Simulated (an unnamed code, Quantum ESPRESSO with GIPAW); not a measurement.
# Solid-state NMR of SrClF by GIPAW

The task is to compute NMR shifts of SrClF site by site and to simulate its spectra.

Program: Quantum ESPRESSO with GIPAW 8.0dev (patched build). Level of theory: DFT, PBEsol, plane-wave PAW (pslibrary 1.0.0 recipes), scalar-relativistic, GIPAW; a patched development version of the program. Results are calculated unless marked as measured.

## (1) The structure

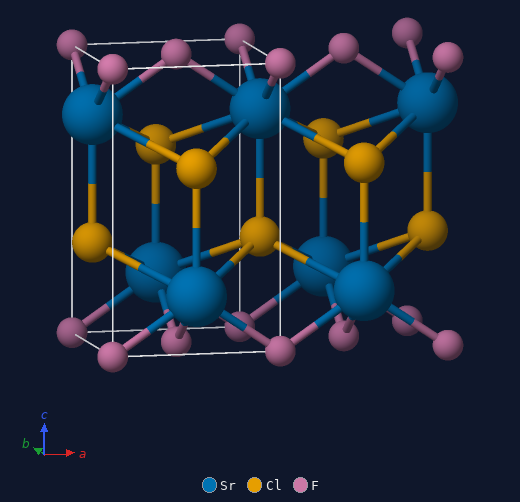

The cell as given, slightly off an axis (strontium blue, chlorine orange, fluorine pink). 2×1×1 cells are drawn. Some periodic images of atoms are drawn too.

Structure file:

```cif
data_structure
_symmetry_space_group_name_H-M 'P4/nmm:1'
_symmetry_Int_Tables_number 129
_cell_length_a 4.1259
_cell_length_b 4.1259
_cell_length_c 6.9579
_cell_angle_alpha 90.000
_cell_angle_beta 90.000
_cell_angle_gamma 90.000
_cell_volume 118.44
loop_
_atom_site_label
_atom_site_type_symbol
_atom_site_symmetry_multiplicity
_atom_site_Wyckoff_symbol
_atom_site_fract_x
_atom_site_fract_y
_atom_site_fract_z
_atom_site_occupancy
Sr1 Sr 2 c 0.00000 0.50000 0.80021 1
Cl1 Cl 2 c 0.00000 0.50000 0.35600 1
F1 F 2 a 0.50000 0.50000 0.00000 1
```

The cell is an entry of the Crystallography Open Database; it need not be the form that is stable at ambient conditions.

This structure had its atoms relaxed beforehand (DFT, PBEsol, plane-wave PAW (pslibrary 1.0.0 recipes), Quantum ESPRESSO with GIPAW), starting from the database entry, since shieldings follow bond lengths closely.

## (2) Ground state

The shielding is a linear response of the occupied states, which this run provides. It is converged far beyond what an energy needs, since the response uses the wavefunctions themselves. No empty states are asked for: the response is solved without them. The mesh has a spacing of 0.39 Å⁻¹ at most. The PAW files were made with ld1.x from the pslibrary 1.0.0 recipes, with GIPAW reconstruction switched on (the recipe of F slightly mended, as the packaged one fails to give a sound file).

scf.in reads:

```
&control
  calculation = 'scf'
  prefix = 'x'
  outdir = './tmp/'
  pseudo_dir = './'
/
&system
  ibrav = 0
  nat = 6
  ntyp = 3
  ecutwfc = 55
  ecutrho = 330
  nbnd = 24
/
&electrons
  conv_thr = 1.0d-10
  mixing_beta = 0.7
  electron_maxstep = 100
/
ATOMIC_SPECIES
  Sr 87.620 Sr.pbesol-spn-kjpaw_psl.1.0.0-gipaw.UPF
  Cl 35.450 Cl.pbesol-n-kjpaw_psl.1.0.0-gipaw.UPF
  F 18.998 F.pbesol-n-kjpaw_psl.1.0.0-gipaw.UPF
CELL_PARAMETERS angstrom
  4.12590000 0.00000000 0.00000000
  0.00000000 4.12590000 0.00000000
  0.00000000 0.00000000 6.95790000
ATOMIC_POSITIONS crystal
  Sr 0.00000000 0.50000000 0.80021255
  Sr 0.50000000 0.00000000 0.19978745
  Cl 0.00000000 0.50000000 0.35600300
  Cl 0.50000000 0.00000000 0.64399700
  F 0.50000000 0.50000000 0.00000000
  F 0.00000000 0.00000000 -0.00000000
K_POINTS automatic
  4 4 3 0 0 0
```

Command:

```
> mpirun -np 4 pw.x -nk 4 -in scf.in > scf.out
```

The log of the run:

```text
using ibrav=0 with symmetry is DISCOURAGED, use correct ibrav instead

     bravais-lattice index     =            0
     lattice parameter (alat)  =       7.7968  a.u.
     unit-cell volume          =     799.3044 (a.u.)^3
     number of atoms/cell      =            6
     number of atomic types    =            3
     number of electrons       =        48.00
     number of Kohn-Sham states=           24
     kinetic-energy cutoff     =      55.0000  Ry
     charge density cutoff     =     330.0000  Ry
     scf convergence threshold =      1.0E-10
     mixing beta               =       0.7000
     number of iterations used =            8  plain     mixing
     Exchange-correlation= SLA-PW-PSX-PSC
                           (   1   4  10   8   0   0   0)
[...]
Sr               10.00    87.62000     Sr( 1.00)
     Cl                7.00    35.45000     Cl( 1.00)
     F                 7.00    18.99800     F ( 1.00)

     16 Sym. Ops., with inversion, found ( 8 have fractional translation)
[...]
number of k points=    12
[...]
Dense  grid:    80937 G-vectors     FFT dimensions: (  48,  48,  80)

     Smooth grid:    43971 G-vectors     FFT dimensions: (  40,  40,  64)

     Check: negative core charge=   -0.000002

     Initial potential from superposition of free atoms

     starting charge      47.9859, renormalised to      48.0000
     Starting wfcs are   32 randomized atomic wfcs

     Self-consistent Calculation

     iteration #  1     ecut=    55.00 Ry     beta= 0.70
     Davidson diagonalization with overlap
     ethr =  1.00E-02,  avg # of iterations =  2.0

     total energy              =    -786.94726753 Ry
     estimated scf accuracy    <       0.49086363 Ry

     iteration #  2     ecut=    55.00 Ry     beta= 0.70
     Davidson diagonalization with overlap
     ethr =  1.02E-03,  avg # of iterations =  4.2

     total energy              =    -787.08541313 Ry
     estimated scf accuracy    <       0.73962640 Ry

     iteration #  3     ecut=    55.00 Ry     beta= 0.70
     Davidson diagonalization with overlap
     ethr =  1.02E-03,  avg # of iterations =  2.9

     total energy              =    -787.22960455 Ry
     estimated scf accuracy    <       0.00739079 Ry

[...]
total energy              =    -787.23427228 Ry
[...]
iteration # 12     ecut=    55.00 Ry     beta= 0.70
     Davidson diagonalization with overlap
     ethr =  5.50E-12,  avg # of iterations =  2.0

     total energy              =    -787.23427228 Ry
     estimated scf accuracy    <          2.5E-10 Ry

     iteration # 13     ecut=    55.00 Ry     beta= 0.70
     Davidson diagonalization with overlap
     ethr =  5.16E-13,  avg # of iterations =  3.2

     End of self-consistent calculation
     [one-electron energies left out]

!    total energy              =    -787.23427228 Ry
     total all-electron energy =    -14953.335942 Ry
     estimated scf accuracy    <          2.4E-12 Ry

     The total energy is the sum of the following terms:
     one-electron contribution =     -91.94133439 Ry
     hartree contribution      =      72.34899700 Ry
     xc contribution           =     -77.14361517 Ry
     ewald contribution        =    -204.97313940 Ry
     one-center paw contrib.   =    -485.52518032 Ry

     convergence has been achieved in  13 iterations
[...]
JOB DONE.
```

It converged in 13 cycles to an estimated accuracy of 2e-12 Ry, on 12 irreducible k-points.

## (3) Magnetic response

The job finds the current that a weak uniform field induces (applied as a long wave, q_gipaw) and the field that this current makes at each nucleus. On atoms with p or d valence electrons much of the paramagnetic part arises close to the nucleus, where the PAW partial waves rebuild the true states. pawproj makes the reconstruction use the PAW data sets' own projectors.

nmr.in reads:

```
&inputgipaw
  job = 'nmr'
  prefix = 'x'
  tmp_dir = './tmp/'
  restart_mode = 'from_scratch'
  verbosity = 'low'
  q_gipaw = 0.01
  spline_ps = .true.
  conv_threshold = 1.0d-11
  use_nmr_macroscopic_shape = .false.
  pawproj(1) = .true.
  pawproj(2) = .true.
  pawproj(3) = .true.
/
```

Command:

```
> mpirun -np 4 gipaw.x -in nmr.in > nmr.out
```

The log of the run:

```text
[banner, memory and clock lines left out]
[a note of our patched build left out]

     Parallelizing q-star over 1 images

     IMPORTANT: XC functional enforced from input :
     Exchange-correlation= PBESOL
                           (   1   4  10   8   0   0   0)
     Any further DFT definition will be discarded
     Please, verify this is what you really want

     Check: negative core charge=   -0.000002
[...]
projs nearly linearly dependent: l=0  n1,n2= 1, 2  s=  0.99265140
[...]
alpha_pv=     63.6126 eV

     spline_ps is .false., expect some extrapolation errors

     q-space interpolation up to    66.00 Rydberg

     GIPAW job: nmr
     NMR macroscopic correction: no
[...]
Computing the magnetic susceptibility     isolve=0    ethr=  0.1000E-10
     Starting from scratch
     k-point #    1 of    12      pool #  1
[...]
End of magnetic susceptibility calculation

     f-sum rule (1st term):
           -49.6697          0.0000          0.0000
             0.0000        -49.6697          0.0000
             0.0000          0.0000        -49.6618

     f-sum rule (2nd term):
            -1.1873          0.0000          0.0000
             0.0000         -1.1873          0.0000
             0.0000          0.0000         -1.1887

     f-sum rule (should be   -50.8448):
           -50.8570          0.0000          0.0000
             0.0000        -50.8570          0.0000
             0.0000          0.0000        -50.8504

[... susceptibilities left out ...]
     Contributions to the NMR chemical shifts: -------------------------------

     Macroscopic shape contribution in ppm:                    0.00
             0.0000          0.0000          0.0000
             0.0000          0.0000          0.0000
             0.0000          0.0000          0.0000

     Core contribution in ppm:

     Atom  1  Sr  pos: (  0.000000  0.500000  1.349475)  core sigma:        3439.71
     Atom  2  Sr  pos: (  0.500000  0.000000  0.336921)  core sigma:        3439.71
     Atom  3  Cl  pos: (  0.000000  0.500000  0.600362)  core sigma:        1049.87
     Atom  4  Cl  pos: (  0.500000  0.000000  1.086034)  core sigma:        1049.87
     Atom  5  F   pos: (  0.500000  0.500000  0.000000)  core sigma:         305.83
     Atom  6  F   pos: (  0.000000  0.000000  0.000000)  core sigma:         305.83

     Bare contribution in ppm:

     Atom  1  Sr  pos: (  0.000000  0.500000  1.349475)  bare sigma:         105.40
[...]
Atom  2  Sr  pos: (  0.500000  0.000000  0.336921)  bare sigma:         105.40
[...]
Atom  3  Cl  pos: (  0.000000  0.500000  0.600362)  bare sigma:          66.60
[...]
Atom  4  Cl  pos: (  0.500000  0.000000  1.086034)  bare sigma:          66.60
[...]
Atom  5  F   pos: (  0.500000  0.500000  0.000000)  bare sigma:          65.90
[...]
Atom  6  F   pos: (  0.000000  0.000000  0.000000)  bare sigma:          65.90
[...]
Diamagnetic contribution in ppm:

     Atom  1  Sr  pos: (  0.000000  0.500000  1.349475)  dia sigma:         -26.18
[...]
Atom  2  Sr  pos: (  0.500000  0.000000  0.336921)  dia sigma:         -26.18
[...]
Atom  3  Cl  pos: (  0.000000  0.500000  0.600362)  dia sigma:          -7.95
[...]
Atom  4  Cl  pos: (  0.500000  0.000000  1.086034)  dia sigma:          -7.95
[...]
Atom  5  F   pos: (  0.500000  0.500000  0.000000)  dia sigma:          43.10
[...]
Atom  6  F   pos: (  0.000000  0.000000  0.000000)  dia sigma:          43.10
[...]
Paramagnetic contribution in ppm:

     Atom  1  Sr  pos: (  0.000000  0.500000  1.349475)  para sigma:       -1389.14
[...]
Atom  2  Sr  pos: (  0.500000  0.000000  0.336921)  para sigma:       -1389.14
[...]
Atom  3  Cl  pos: (  0.000000  0.500000  0.600362)  para sigma:        -483.77
[...]
Atom  4  Cl  pos: (  0.500000  0.000000  1.086034)  para sigma:        -483.77
[...]
Atom  5  F   pos: (  0.500000  0.500000  0.000000)  para sigma:          67.81
[...]
Atom  6  F   pos: (  0.000000  0.000000  0.000000)  para sigma:          67.81
[...]
Paramagnetic US occ-occ contribution in ppm:

     Atom  1  Sr  pos: (  0.000000  0.500000  1.349475)  para_oo sigma:          -4.10
[...]
Atom  2  Sr  pos: (  0.500000  0.000000  0.336921)  para_oo sigma:          -4.10
[...]
Atom  3  Cl  pos: (  0.000000  0.500000  0.600362)  para_oo sigma:          -0.16
[...]
Atom  4  Cl  pos: (  0.500000  0.000000  1.086034)  para_oo sigma:          -0.16
[...]
Atom  5  F   pos: (  0.500000  0.500000  0.000000)  para_oo sigma:           0.21
[...]
Atom  6  F   pos: (  0.000000  0.000000  0.000000)  para_oo sigma:           0.21
[...]
Paramagnetic US L_R Q_R contribution in ppm:

     Atom  1  Sr  pos: (  0.000000  0.500000  1.349475)  para_lq sigma:         803.85
[...]
Atom  2  Sr  pos: (  0.500000  0.000000  0.336921)  para_lq sigma:         803.85
[...]
Atom  3  Cl  pos: (  0.000000  0.500000  0.600362)  para_lq sigma:         157.15
[...]
Atom  4  Cl  pos: (  0.500000  0.000000  1.086034)  para_lq sigma:         157.15
[...]
Atom  5  F   pos: (  0.500000  0.500000  0.000000)  para_lq sigma:        -308.41
[...]
Atom  6  F   pos: (  0.000000  0.000000  0.000000)  para_lq sigma:        -308.41
[...]
Total NMR chemical shifts in ppm: ---------------------------------------
     (adopting the Simpson convention for anisotropy and asymmetry)-----------

     Atom  1  Sr  pos: (  0.000000  0.500000  1.349475)  Total sigma:        2929.55
          2939.0406         -0.0000          0.0000
             0.0000       2939.0406          0.0000
            -0.0000          0.0000       2910.5741

     Sr      1    anisotropy:    -28.47    eta:    0.0000
[...]
Atom  2  Sr  pos: (  0.500000  0.000000  0.336921)  Total sigma:        2929.55
[... its tensor is left out ...]
     Atom  3  Cl  pos: (  0.000000  0.500000  0.600362)  Total sigma:         781.74
           796.7031          0.0000          0.0000
             0.0000        796.7031          0.0000
            -0.0000          0.0000        751.8161

     Cl      3    anisotropy:    -44.89    eta:    0.0000
[...]
Atom  4  Cl  pos: (  0.500000  0.000000  1.086034)  Total sigma:         781.74
[... its tensor is left out ...]
     Atom  5  F   pos: (  0.500000  0.500000  0.000000)  Total sigma:         174.43
           162.1509         -0.0000         -0.0000
            -0.0000        162.1509          0.0000
            -0.0000          0.0000        198.9940

     F       5    anisotropy:     36.84    eta:    0.0000
[...]
Atom  6  F   pos: (  0.000000  0.000000  0.000000)  Total sigma:         174.43
[... its tensor is left out ...]
```

The f-sum rule is met to 0.012 of 50.8 (0.02 %). Converged shieldings require that this miss be small, but a small miss does not prove them.

From the symmetric part of each tensor, with principal values σ11 ≤ σ22 ≤ σ33: σ_iso is their mean, the span is σ33 − σ11 and the skew 3(σ_iso − σ22)/span. (gipaw.x prints an anisotropy in another convention.)

```tsv
site	atom no.	atoms in cell	σ_iso (ppm)	span (ppm)	skew
Sr	1	2	2930	28	-1.00
Cl	3	2	781.7	44.9	-1.00
F	5	2	174.4	36.8	1.00
```

The macroscopic shape term is switched off. For a spherical sample the valence susceptibility of this run would add about 10 ppm to every site, a rough estimate, since the susceptibility converges slowly and lacks part of the PAW terms. Differences within the crystal don't depend on it, but shieldings of different compounds can't be compared to better than a few ppm without it.

An axis of order three or more runs through Sr, Cl and F, so two principal values coincide and the skew is ±1. In this run the largest span is that of Cl (site symmetry 4mm), with principal values 751.8, 796.7 and 796.7 ppm.

## (4) Quadrupolar couplings

35Cl and 87Sr have a quadrupole moment, which couples to the field gradient and broadens the lines. The gradient is a property of the ground-state density and needs no response; it is taken from a second code that counts the whole PAW charge. C_Q = eQV_zz/h, with Q = -0.08112 barn for 35Cl, 0.305 barn for 87Sr.

This step: DFT, PBEsol, plane-wave PAW, default files (PAW set soft_2), scalar-relativistic, field gradients (unnamed code), on the same atoms.

input.yaml reads:

```yaml
crystal:
  lattice:
    - [4.1259, 0.0, 0.0]
    - [0.0, 4.1259, 0.0]
    - [0.0, 0.0, 6.9579]
  atoms:
    - { symbol: Sr, position: [0.0, 0.5, 0.8002125535] }
    - { symbol: Sr, position: [0.5, 0.0, 0.1997874465] }
    - { symbol: Cl, position: [0.0, 0.5, 0.3560029961] }
    - { symbol: Cl, position: [0.5, 0.0, 0.6439970039] }
    - { symbol: F, position: [0.5, 0.5, 0.0] }
    - { symbol: F, position: [0.0, 0.0, 0.0] }
kpoints:
  mp_grid: { grid: [4, 4, 3] }
scf:
  occupations: { method: fixed }
hamiltonian:
  xc: pbesol
  pseudopotentials: { kind: paw, frozen_core: stored }
output:
  forces: false
  stress: false
  efg: { quadrupole_moments_barn: { Sr: 0.305, Cl: -0.08112 } }
```

Command:

```
> dft run input.yaml --threads 4 --pin off --max-ram 8192MiB --backend cpu --events-out ev --progress --plain --runs-dir out
```

The log of the run:

```text
[... set-up, SCF cycles and energies left out ...]
--- PAW observables at the nuclei: V_zz in 10²¹ V/m², potentials from the cell's mean, atoms counted from 1 ---
  atom   1  Sr V_zz =    +0.571543   η = 0.0000   by run symmetry: allowed   C_q = +4.2151 MHz
  atom   2  Sr V_zz =    +0.571543   η = 0.0000   by run symmetry: allowed   C_q = +4.2151 MHz
  atom   3  Cl V_zz =    -1.417042   η = 0.0000   by run symmetry: allowed   C_q = +2.7795 MHz
  atom   4  Cl V_zz =    -1.417042   η = 0.0000   by run symmetry: allowed   C_q = +2.7795 MHz
  atom   5  F  V_zz =    +0.306069   η = 0.0000   by run symmetry: allowed
  atom   6  F  V_zz =    +0.306069   η = 0.0000   by run symmetry: allowed
[the lines on potentials at the nuclei are left out]
```

The job ended after 1.3 s (4 threads; peak memory 0.37 GiB; 2.9 s of CPU time).

Among nuclei of half-integer spin the second-order effect is largest for 35Cl on Cl (spin 3/2, C_Q 2.78 MHz): at 9.4 T it moves the centre of gravity of the MAS line by -125 ppm from δ_iso, and by a quarter of that at twice the field, by δ_Q = −(3/40)(C_Q/ν0)²(1 + η²/3)[I(I+1) − 3/4]/[I²(2I−1)²] × 10⁶ ppm with ν0 = 39.3 MHz.

## (5) Sites, surroundings and shifts

A shielding is counted from the bare nucleus and a shift from a reference compound, with the opposite sign. A fitted line does better than one reference, as its slope takes up part of the functional's error.

Reference lines, from the same functional and files: 19F: δ = (90.6 − σ) / 1.258, zero at CFCl3, fitted to 14 measured values, from BaF2, BaLiF3, CdF2, InF3, K3YF6, KF, LiF, MgF2 and NaF and others, with a scatter of 7.1 ppm r.m.s. (CaF2, LaF3 and ScF3 fall off this line, as semilocal functionals put their cations' empty d or f shells too low, and are left out), on σ without the shape term; 35Cl: δ = (909.6 − σ) / 1.084, zero at aqueous Cl-, fitted to 5 measured values, from AlCl3, CuCl, KCl, LiCl and NaCl, with a scatter of 4.3 ppm r.m.s., with σ taken with the shape term of a sphere (10.2 ppm here). Kinds of site that fitted badly were split off after the misses were seen, so the scatter is that of the points kept.

Covalently bonded atoms count as neighbours within 1.18 times the sum of their radii. Otherwise a cation's neighbours lie within 1.2 times its shortest bond (1.3 for large cations, each anion's radius taken off where they differ), and an anion's are the cations that count it.

```tsv
site	atom no.	atoms in cell	surroundings	bonds (Å)	δ_iso (ppm)	C_Q (MHz)	η_Q
Sr	1	2	SrF4Cl5	2.49 to 3.11	-	4.22	0.00
Cl	3	2	bound to Sr5	3.09 to 3.11	108.5	2.78	0.00
F	5	2	bound to Sr4	2.488	-66.7	-	-
```

Simulated spectrum, 19F MAS at 60 kHz, 16.4 T (657.3 MHz), lines broadened by 2 ppm; rigid lattice, with dipolar and J couplings left out: a single narrow line at -66.7 ppm.

(Part 1 of 2 ends here.)

[Banner, clock, file and message-heading lines were taken out of the pw.x and gipaw.x logs.]

[Logs are printed without paths, hosts, clocks, repeated set-up lines and the standing remarks that a program may print on its own settings, such as how far it seeks lower states.]

[Hosts, paths, dates, database ids (printed as entryN), source tags and the programs' standing remarks are cut or masked in the printed files.]

[Where no reference line passes its bar on scatter, no shift is given, so a measured shift of this compound may stand uncompared.]
